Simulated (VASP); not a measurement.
# Thermal expansion of Al

Aluminum (Al) in the cubic space group Fm3̄m; a = 4.011 Å. Computed with PBEsol phonons from VASP in the quasi-harmonic approximation.

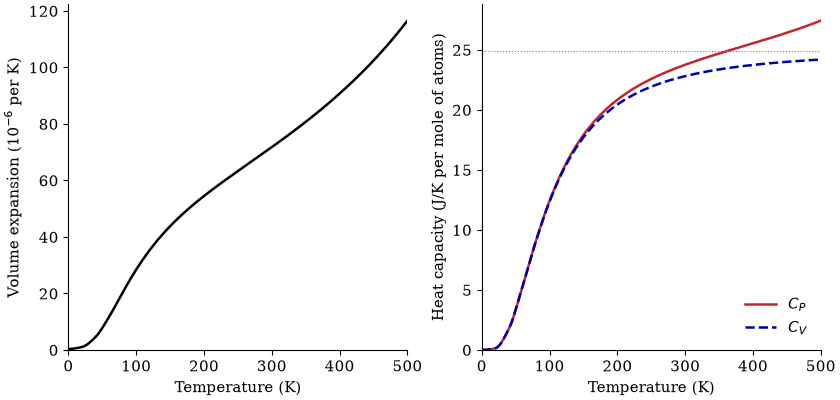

At 300 K the volume grows by 71.8 × 10⁻⁶ per kelvin, which is 23.9 × 10⁻⁶ for a length. At 500 K the heat capacity at constant pressure exceeds that at constant volume by 3.2 J/K per mole of atoms. The quasi-harmonic approximation behind this lets the phonons depend on the volume and on nothing else, which fails near melting.

Measured cost of this study's runs, whether or not they are used above (VASP, PBEsol, Al, cutoff 400 eV), all on 12 MPI ranks of Intel Xeon Platinum 8488C (Sapphire Rapids), shared host:

| run | atoms | k-mesh | supercell | runs | wall time |
| --- | --- | --- | --- | --- | --- |
| cell relaxation | 1 | 14×14×14 | – | 8 | 2 to 3.8 s each |
| finite displacements | 64 in the unit cell | 4×4×4 | 4×4×4 | 6 | 15 to 20 min each |
